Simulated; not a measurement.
# Thermal expansion of SiC

Moissanite 3C (SiC), cubic, space group F4̄3m (No. 216), a = 4.402 Å. Computed with RPBE phonons from the program in the quasi-harmonic approximation.

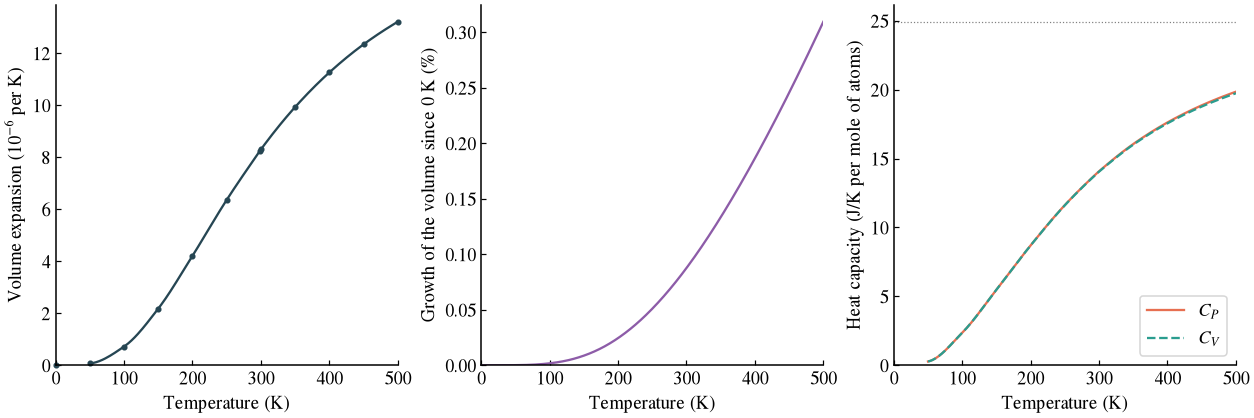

At 300 K the volume grows by 8.3 × 10⁻⁶ per kelvin, which is 2.8 × 10⁻⁶ for a length. From 0 to 500 K the volume grows by 0.31 % in all. At 500 K the heat capacity at constant pressure exceeds that at constant volume by 0.11 J/K per mole of atoms. These are quasi-harmonic values: phonons at several volumes, no other anharmonic effects.

The run (DFPT phonons and thermal expansion, RPBE, SiC, 2 atoms, k-mesh 12×12×12, cutoff 487.2 eV, q-mesh 4×4×4) took 5.3 min on 4 threads of Arm Neoverse V2, shared host.
